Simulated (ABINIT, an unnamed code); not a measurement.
# MgS (F-43m): elastic constants by linear response, part 2 of 3

Wanted: the second derivatives of the energy of MgS (F-43m) by strain, field and displacement.

ABINIT 10.8.3; DFT LDA, scalar-relativistic, plane waves, PseudoDojo norm-conserving pseudopotentials.

So far. Step 3 (Relaxation): The volume changes by -3.7 % in this run and stands -3.7 % from the first cell. The relaxed cell has a = 5.596 Å (conventional setting).

## 6. Linear response at Γ

The derivative of the wavefunctions by k comes first, since the response to a field is built on it; then the field and the displacements that symmetry doesn't supply are solved at q = 0. Strain perturbations add the elastic and piezoelectric tensors.

It reads the wavefunctions written in step 4.

File dfpt_gamma.abi:

```
ndtset 2

# common to the responses
getwfk_filepath "gso_WFK"
kptopt 2
nqpt 1
qpt 0.0 0.0 0.0
asr 0
chneut 0

# d/dk
rfelfd1 2
rfdir1 1 1 1
iscf1 -3
tolwfr1 1.0d-20

# displacements, field, strain
rfphon2 1
rfatpol2 1 2
rfdir2 1 1 1
rfelfd2 3
getddk2 1
rfstrs2 3
tolvrs2 1.0d-10
prtwf2 0

# basis, mesh and filling
ecut 51.0
ecutsm 3.0
ngkpt 6 6 6
nshiftk 4
shiftk 
    0.5 0.5 0.5
    0.5 0.0 0.0
    0.0 0.5 0.0
    0.0 0.0 0.5
istwfk *1
occopt 1
nband 8
nstep 100
diemac 9.0
prtebands 0
prtgsr 0
useylm 1

# cell and atoms
acell 3*1.0 Angstrom
rprim 
    -2.798123048 0.0 2.798123048
    0.0 2.798123048 2.798123048
    -2.798123048 2.798123048 0.0
ntypat 2
znucl 12 16
natom 2
typat 1 2
xred 
    0.0 0.0 0.0
    0.75 0.75 0.75
pp_dirpath "./pseudo"
pseudos "Mg.upf, S.upf"
```

On the command line:

```
$ OMP_NUM_THREADS=1 mpirun -n 4 abinit dfpt_gamma.abi > dfpt_gamma.log
```

Numbers of over 12 decimals in the logs are rounded to 6 here.

dfpt_gamma.abo, the main output file:

```text
[banners, grids, parts of the stress and lines that vanish by symmetry left out]
- input  file    -> dfpt_gamma.abi
- output file    -> dfpt_gamma.abo
- root for input  files -> dfpt_gammai
[...]
DATASET    1 : space group F-4 3 m (#216); Bravais cF (face-center cubic)
[...]
nfft =      125000          nkpt =         432
[...]
DATASET    2 : space group F-4 3 m (#216); Bravais cF (face-center cubic)
[...]
nfft =      125000          nkpt =         432
[...]
== DATASET  1 ==================================================================
[...]
cutoff_energies: {ecut:  51.0, pawecutdg:  -1.0, }
[...]
- 16.00000   6.00000  180309                  znucl, zion, pspdat
[...]
Perturbation : derivative vs k along direction   1
[...]
-ETOT  1  -18.883160950096     -1.888E+01 1.275E-01 0.000E+00
 ETOT  2  -18.899411233155     -1.625E-02 4.952E-04 0.000E+00
 ETOT  3  -18.899450950649     -3.972E-05 2.917E-06 0.000E+00
 ETOT  4  -18.899451096012     -1.454E-07 2.089E-08 0.000E+00
 ETOT  5  -18.899451096651     -6.390E-10 2.314E-10 0.000E+00
[...]
At SCF step   11   max residual=  9.99E-21 < tolwfr=  1.00E-20 =>converged.
[...]
Perturbation : derivative vs k along direction   2
[...]
-ETOT  1  -18.883160949856     -1.888E+01 1.275E-01 0.000E+00
[...]
At SCF step   11   max residual=  9.99E-21 < tolwfr=  1.00E-20 =>converged.
[...]
Perturbation : derivative vs k along direction   3
[...]
-ETOT  1  -18.883160949617     -1.888E+01 1.275E-01 0.000E+00
[...]
At SCF step   11   max residual=  9.99E-21 < tolwfr=  1.00E-20 =>converged.
[...]
1        1       1.1984422381    0.0000000000
     1        2      -0.5992211191   -0.0000000000
     1        3      -0.5992211191    0.0000000000
     2        1      -0.5992211191   -0.0000000000
     2        2       1.1984422381    0.0000000000
     2        3       0.5992211191   -0.0000000000
     3        1      -0.5992211191    0.0000000000
     3        2       0.5992211191   -0.0000000000
     3        3       1.1984422382   -0.0000000000
[...]
== DATASET  2 ==================================================================
[...]
cutoff_energies: {ecut:  51.0, pawecutdg:  -1.0, }
[...]
Perturbation : displacement of atom   1   along direction   1
[...]
-ETOT  1   5.288937     -1.485E+04 1.922E+01 3.920E+02
[...]
At SCF step   10       vres2   =  3.10E-12 < tolvrs=  1.00E-10 =>converged.
[...]
Perturbation : displacement of atom   2   along direction   1
[...]
-ETOT  1   4.254860     -3.945E+02 1.679E+00 4.661E+03
[...]
At SCF step   10       vres2   =  4.36E-11 < tolvrs=  1.00E-10 =>converged.
[...]
Perturbation : homogeneous electric field along direction   1
[...]
-ETOT  1  -69.607129816976     -6.961E+01 2.132E+00 7.194E+04
[...]
At SCF step   11       vres2   =  1.29E-11 < tolvrs=  1.00E-10 =>converged.
[...]
-ETOT  1   7.308843     -7.660E+01 4.175E-01 2.482E+04
[...]
At SCF step   10       vres2   =  5.02E-11 < tolvrs=  1.00E-10 =>converged.
[...]
-ETOT  1   7.308973     -7.660E+01 4.175E-01 2.482E+04
[...]
-ETOT  1   7.308728     -7.660E+01 4.175E-01 2.482E+04
[...]
-ETOT  1   1.761239     -4.627E+01 1.867E-01 9.122E+03
[...]
-ETOT  1   1.760938     -4.627E+01 1.867E-01 9.121E+03
[...]
At SCF step   10       vres2   =  8.17E-12 < tolvrs=  1.00E-10 =>converged.
[...]
-ETOT  1   1.761074     -4.627E+01 1.867E-01 9.122E+03
[...]
ETOT  9  0.562318     -6.381E-12 4.538E-14 1.086E-09
 ETOT 10  0.562318      9.948E-14 6.212E-16 8.223E-12
 At SCF step   10       vres2   =  8.22E-12 < tolvrs=  1.00E-10 =>converged.
[...]
Dielectric tensor, in cartesian coordinates,
[...]
1    4   1    4         4.2018079956        -0.0000000000
   1    4   2    4         0.0000000000        -0.0000000000
   1    4   3    4        -0.0000000000        -0.0000000000
   2    4   1    4        -0.0000000000        -0.0000000000
   2    4   2    4         4.2018079956        -0.0000000000
   2    4   3    4         0.0000000000        -0.0000000000
   3    4   1    4        -0.0000000000        -0.0000000000
   3    4   2    4        -0.0000000000        -0.0000000000
   3    4   3    4         4.2018079956        -0.0000000000
  Effective charges, in cartesian coordinates,
[...]
1    1   1    4         1.8742880347         0.0000000000
   2    1   1    4         0.0000000000         0.0000000000
   3    1   1    4        -0.0000000000         0.0000000000
   1    2   1    4        -1.8742648641         0.0000000000
   2    2   1    4         0.0000000000         0.0000000000
[...]
Effective charges, in cartesian coordinates,
[...]
Rigid-atom elastic tensor , in cartesian coordinates,
[...]
Rigid-atom proper piezoelectric tensor, in cartesian coordinates,
[...]
2    4   2    6        -0.0074470577         0.0000000000
   2    4   3    6         0.0000000000         0.0000000000
   3    4   1    5         0.0000000000         0.0000000000
   3    4   2    5         0.0000000000         0.0000000000
   3    4   3    5         0.0000000000         0.0000000000
   3    4   1    6         0.0000000000         0.0000000000
   3    4   2    6         0.0000000000         0.0000000000
   3    4   3    6        -0.0074470577         0.0000000000
  Phonon wavevector (reduced coordinates) :  0.00000  0.00000  0.00000
 Phonon energies in Hartree :
[...]
Phonon frequencies in cm-1    :
-  2.142714E+00  2.142714E+00  2.142714E+00  3.433280E+02  3.433280E+02
-  3.433280E+02
  Phonon at Gamma, with non-analyticity in the
[...]
Phonon energies in Hartree :
[...]
Phonon frequencies in cm-1    :
-  2.142714E+00  2.142714E+00  2.142729E+00  3.433280E+02  3.433280E+02
-  4.310277E+02
  Phonon at Gamma, with non-analyticity in the
[...]
Phonon energies in Hartree :
[...]
Phonon frequencies in cm-1    :
-  2.142714E+00  2.142714E+00  2.142729E+00  3.433280E+02  3.433280E+02
-  4.310277E+02
  Phonon at Gamma, with non-analyticity in the
[...]
Phonon energies in Hartree :
[...]
Phonon frequencies in cm-1    :
-  2.142714E+00  2.142714E+00  2.142729E+00  3.433280E+02  3.433280E+02
-  4.310277E+02
[...]
fcart2     0.0000000000E+00  0.0000000000E+00  0.0000000000E+00
           strten2     0.0000000000E+00  0.0000000000E+00  0.0000000000E+00
================================================================================
```

This step gave:

| Property | Result |
| --- | --- |
| miss of the charge sum rule | 2.32e-5 e |
| largest acoustic frequency at the zone centre before the sum rule | 2.14 cm⁻¹ |
| highest optical zone-centre mode (no LO-TO term) | 343.3 cm⁻¹ |
| lowest optical zone-centre mode | 343.3 cm⁻¹ |
| mean high-frequency dielectric constant | 4.202 |
| largest Born charge in size (third of the trace) | 1.874 e |

Born charge (rows field, columns displacement), before the sum rule (e), principal values of the symmetric part by kind of site:

| atom | atoms with these values | low | middle | high | mean |
| --- | --- | --- | --- | --- | --- |
| Mg1 | 1 | 1.87 | 1.87 | 1.87 | 1.87 |
| S2 | 1 | -1.87 | -1.87 | -1.87 | -1.87 |

In full for S2:

```
-1.87  0.00  0.00
 0.00 -1.87  0.00
 0.00  0.00 -1.87
```

High-frequency dielectric tensor:

```
4.20 0.00 0.00
0.00 4.20 0.00
0.00 0.00 4.20
```

The acoustic modes at Γ come out as far as 2.1 cm⁻¹ from zero, where they should vanish, a small numerical error; the Born charges miss their sum rule by 2.3e-5 e, which is good.

## 7. Zone-centre analysis

anaddb reads the merged derivatives, imposes the acoustic sum rule and charge neutrality, and adds the LO-TO term along chosen directions. Relaxed-ion constants follow from the clamped ones, the internal strain and the force constants.

File anaddb.abi:

```
ddb_filepath "gamma_DDB"
output_file "anaddb.abo"
outdata_prefix "anaddb"
asr 1
chneut 1
enunit 2
eivec 1
nph1l 1
qph1l 0.0 0.0 0.0 1.0
dieflag 3
nph2l 3
qph2l 
    1.0 0.0 0.0 0.0
    0.0 0.0 1.0 0.0
    1.0 1.0 1.0 0.0
elaflag 3
instrflag 1
piezoflag 3
```

File mrgddb.in:

```
gamma_DDB
merged
2
dfpt_gammao_DS2_DDB
gso_DDB
```

On the command line:

```
$ mrgddb < mrgddb.in > mrgddb.log
$ OMP_NUM_THREADS=1 anaddb anaddb.abi > anaddb.log
```

anaddb.abo, the main output file:

```text
[banners, grids, parts of the stress and lines that vanish by symmetry left out]
-outvars_anaddb: echo values of input variables ----------------------

 Flags :
[...]
Dielectric Tensor and Effective Charges
[...]
Effective charge tensors after
[...]
Phonon wavevector (reduced coordinates) :  0.00000  0.00000  0.00000
 Phonon energies in Hartree :
[...]
Phonon energies in meV     :
-  0.000000E+00  0.000000E+00  0.000000E+00  4.256615E+01  4.256615E+01
-  4.256615E+01
 Phonon frequencies in cm-1    :
-  0.000000E+00  0.000000E+00  0.000000E+00  3.433192E+02  3.433192E+02
-  3.433192E+02
 Phonon frequencies in Thz     :
-  0.000000E+00  0.000000E+00  0.000000E+00  1.029245E+01  1.029245E+01
-  1.029245E+01
 Phonon energies in Kelvin  :
-  0.000000E+00  0.000000E+00  0.000000E+00  4.939597E+02  4.939597E+02
-  4.939597E+02
[...]
-  1  0.00000000E+00  2.33764084E-07 -3.11955091E-03
-     0.00000000E+00  0.00000000E+00  0.00000000E+00
-  2  0.00000000E+00  2.33764084E-07 -3.11955092E-03
-     0.00000000E+00  0.00000000E+00  0.00000000E+00
[...]
-  1  0.00000000E+00  3.11955091E-03  2.33764084E-07
-     0.00000000E+00  0.00000000E+00  0.00000000E+00
-  2  0.00000000E+00  3.11955092E-03  2.33764084E-07
-     0.00000000E+00  0.00000000E+00  0.00000000E+00
[...]
-  1  3.11955092E-03  0.00000000E+00  0.00000000E+00
-     0.00000000E+00  0.00000000E+00  0.00000000E+00
-  2  3.11955092E-03  0.00000000E+00  0.00000000E+00
-     0.00000000E+00  0.00000000E+00  0.00000000E+00
[...]
-  1  1.71819352E-07  2.27958730E-07 -3.58316378E-03
-     0.00000000E+00  0.00000000E+00  0.00000000E+00
-  2 -1.30233560E-07 -1.72785409E-07  2.71592327E-03
-     0.00000000E+00  0.00000000E+00  0.00000000E+00
[...]
-  1  0.00000000E+00  3.58316379E-03  2.27959391E-07
-     0.00000000E+00  0.00000000E+00  0.00000000E+00
-  2  0.00000000E+00 -2.71592328E-03 -1.72785910E-07
-     0.00000000E+00  0.00000000E+00  0.00000000E+00
[...]
-  1  3.58316379E-03  0.00000000E+00  1.71818475E-07
-     0.00000000E+00  0.00000000E+00  0.00000000E+00
-  2 -2.71592328E-03  0.00000000E+00 -1.30232896E-07
-     0.00000000E+00  0.00000000E+00  0.00000000E+00
[...]
-     1          0.000000    -0.000000     0.000000     0.000000
-     2         -0.000000    -0.000000    -0.000000     0.000000
-     3         -0.000000     0.000000    -0.000000     0.000000
-     4          0.000126     0.000167    -2.625857     2.625857
-     5          0.000010     2.625857     0.000167     2.625857
-     6          2.625857    -0.000010     0.000126     2.625857
[...]
-   1     Real    0.0000E+00  0.0000E+00  0.0000E+00  0.0000E+00  0.0000E+00  0.0000E+00  0.0000E+00
[...]
-   2     Real    0.0000E+00  0.0000E+00  0.0000E+00  0.0000E+00  0.0000E+00  0.0000E+00  0.0000E+00
[...]
-   3     Real    0.0000E+00  0.0000E+00  0.0000E+00  0.0000E+00  0.0000E+00  0.0000E+00  0.0000E+00
[...]
-   4     Real    3.2050E-13  5.6416E-13  1.3939E-04  4.2522E-13 -6.6839E-09 -8.8677E-09  1.3939E-04
[...]
-   5     Real    0.0000E+00  1.3939E-04  5.6416E-13  5.3604E-10  3.4103E-14  8.8677E-09  1.3939E-04
[...]
-   6     Real    1.3939E-04  0.0000E+00  3.2050E-13 -5.3646E-10  6.6838E-09 -2.5724E-14  1.3939E-04
[...]
Phonon at Gamma, with non-analyticity in the
[...]
Phonon energies in Hartree :
[...]
Phonon energies in meV     :
-  0.000000E+00  0.000000E+00  0.000000E+00  4.256615E+01  4.256615E+01
-  5.343973E+01
 Phonon frequencies in cm-1    :
-  0.000000E+00  0.000000E+00  0.000000E+00  3.433192E+02  3.433192E+02
-  4.310205E+02
 Phonon frequencies in Thz     :
-  0.000000E+00  0.000000E+00  0.000000E+00  1.029245E+01  1.029245E+01
-  1.292167E+01
 Phonon energies in Kelvin  :
-  0.000000E+00  0.000000E+00  0.000000E+00  4.939597E+02  4.939597E+02
-  6.201424E+02
[...]
-  1  0.00000000E+00  2.33807683E-07 -3.11955091E-03
-     0.00000000E+00  0.00000000E+00  0.00000000E+00
-  2  0.00000000E+00  2.33807683E-07 -3.11955092E-03
-     0.00000000E+00  0.00000000E+00  0.00000000E+00
[...]
Phonon at Gamma, with non-analyticity in the
[...]
Phonon energies in Hartree :
[...]
Phonon energies in meV     :
-  0.000000E+00  0.000000E+00  0.000000E+00  4.256615E+01  4.256615E+01
-  5.343973E+01
 Phonon frequencies in cm-1    :
-  0.000000E+00  0.000000E+00  0.000000E+00  3.433192E+02  3.433192E+02
-  4.310205E+02
 Phonon frequencies in Thz     :
-  0.000000E+00  0.000000E+00  0.000000E+00  1.029245E+01  1.029245E+01
-  1.292167E+01
 Phonon energies in Kelvin  :
-  0.000000E+00  0.000000E+00  0.000000E+00  4.939597E+02  4.939597E+02
-  6.201424E+02
[...]
Phonon at Gamma, with non-analyticity in the
[...]
Phonon energies in Hartree :
[...]
Phonon energies in meV     :
-  0.000000E+00  0.000000E+00  0.000000E+00  4.256615E+01  4.256615E+01
-  5.343973E+01
 Phonon frequencies in cm-1    :
-  0.000000E+00  0.000000E+00  0.000000E+00  3.433192E+02  3.433192E+02
-  4.310205E+02
 Phonon frequencies in Thz     :
-  0.000000E+00  0.000000E+00  0.000000E+00  1.029245E+01  1.029245E+01
-  1.292167E+01
 Phonon energies in Kelvin  :
-  0.000000E+00  0.000000E+00  0.000000E+00  4.939597E+02  4.939597E+02
-  6.201424E+02
[...]
-  1  0.00000000E+00 -3.11955084E-03 -7.16662115E-07
-     0.00000000E+00  0.00000000E+00  0.00000000E+00
-  2  0.00000000E+00 -3.11955084E-03 -7.16661818E-07
-     0.00000000E+00  0.00000000E+00  0.00000000E+00
[...]
-  1  3.11955092E-03  0.00000000E+00  0.00000000E+00
-     0.00000000E+00  0.00000000E+00  0.00000000E+00
-  2  3.11955092E-03  0.00000000E+00  0.00000000E+00
-     0.00000000E+00  0.00000000E+00  0.00000000E+00
[...]
-  1  5.30172918E-04  2.22664364E-03 -2.75681656E-03
-     0.00000000E+00  0.00000000E+00  0.00000000E+00
-  2 -4.01854075E-04 -1.68772450E-03  2.08957857E-03
-     0.00000000E+00  0.00000000E+00  0.00000000E+00
[...]
-  1  2.87720209E-03 -1.89774426E-03 -9.79457829E-04
-     0.00000000E+00  0.00000000E+00  0.00000000E+00
-  2 -2.18082694E-03  1.43842931E-03  7.42397633E-04
-     0.00000000E+00  0.00000000E+00  0.00000000E+00
[...]
Direction                     Dielectric constant
[...]
Elastic Tensor (clamped ion) (unit:10^2GP):
[...]
Elastic Tensor (relaxed ion) (unit:10^2GP):
[...]
Calculation of the tensor related to piezoelectric effetc
[...]
Proper piezoelectric constants (clamped ion) (unit:c/m^2)
[...]
Increase cutoff energy or k-points sampling.
[...]
Proper piezoelectric constants (relaxed ion) (unit:c/m^2)
[...]
-0.00000000      0.33680229     -0.00000000
      0.00000000     -0.00000000      0.33680229
-
```

Numbers from this step:

```
miss of the charge sum rule          : 2.30e-5 e
mean static dielectric constant      : 6.623
highest mode moved by the LO-TO term : 431.0 cm⁻¹
```

No LO-TO term; unit eigenvectors of the mass-weighted matrix, from anaddb's displacements. Modes at Γ, with each element's share of the kinetic energy:

| mode | frequency (cm⁻¹) | symmetry | Mg % | S % |
| --- | --- | --- | --- | --- |
| 1 | 0.0 | acoustic | 43 | 57 |
| 2 | 0.0 | acoustic | 43 | 57 |
| 3 | 0.0 | acoustic | 43 | 57 |
| 4 | 343.3 | T2 | 57 | 43 |
| 5 | 343.3 | T2 | 57 | 43 |
| 6 | 343.3 | T2 | 57 | 43 |

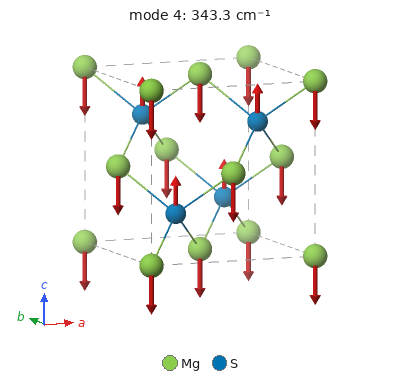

Displacement patterns of mode 4 at Γ; arrows are exaggerated. Bonds to atoms that aren't drawn are left out. Some periodic images of atoms are drawn too.

Trace of the oscillator strength, degenerate modes summed. Lines of the infrared spectrum (strongest = 100):

| position (cm⁻¹) | lines merged | IR intensity, relative |
| --- | --- | --- |
| 343 | 3 | 100 |

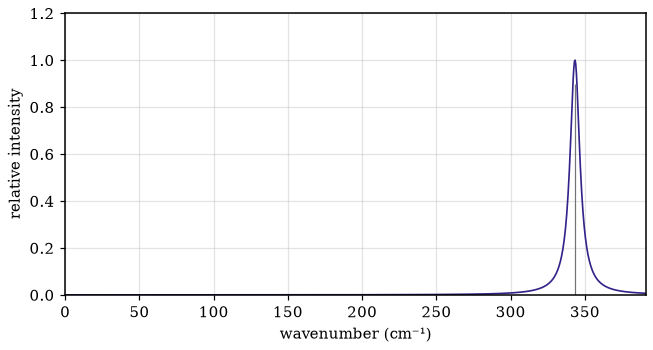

The infrared spectrum, broadened with Lorentzians of width 8 cm⁻¹; bars mark the lines.

Static dielectric tensor (ions relaxed, fixed cell):

```
6.62 0.00 0.00
0.00 6.62 0.00
0.00 0.00 6.62
```

C, clamped ions (GPa):

```
74.59 54.79 54.79  0.00  0.00  0.00
54.79 74.59 54.79  0.00  0.00  0.00
54.79 54.79 74.59  0.00  0.00  0.00
 0.00  0.00  0.00 55.95  0.00  0.00
 0.00  0.00  0.00  0.00 55.95  0.00
 0.00  0.00  0.00  0.00  0.00 55.95
```

C, relaxed ions (GPa):

```
74.59 54.79 54.79  0.00  0.00  0.00
54.79 74.59 54.79  0.00  0.00  0.00
54.79 54.79 74.59  0.00  0.00  0.00
 0.00  0.00  0.00 28.80  0.00  0.00
 0.00  0.00  0.00  0.00 28.80  0.00
 0.00  0.00  0.00  0.00  0.00 28.80
```

Piezoelectric e, clamped ions (C/m²). Tensor:

| field along | xx | yy | zz | yz | xz | xy |
| --- | --- | --- | --- | --- | --- | --- |
| x | 0 | 0 | 0 | -0.4261 | 0 | 0 |
| y | 0 | 0 | 0 | 0 | -0.4261 | 0 |
| z | 0 | 0 | 0 | 0 | 0 | -0.4261 |

Piezoelectric e, relaxed ions (C/m²). Tensor:

| field along | xx | yy | zz | yz | xz | xy |
| --- | --- | --- | --- | --- | --- | --- |
| x | 0 | 0 | 0 | 0.3368 | 0 | 0 |
| y | 0 | 0 | 0 | 0 | 0.3368 | 0 |
| z | 0 | 0 | 0 | 0 | 0 | 0.3368 |

The rule moves no optical mode by more than 0.1 cm⁻¹.

(Continued in part 3 of 3.)

[Host names and launcher messages were left out of these logs when they were recorded.]

[Logs are printed without paths, hosts, clocks, repeated set-up lines and the standing remarks that a program may print on its own settings, such as how far it seeks lower states.]

[Hosts, paths, dates, database ids (printed as entryN), source tags and the programs' standing remarks are cut or masked in the printed files.]
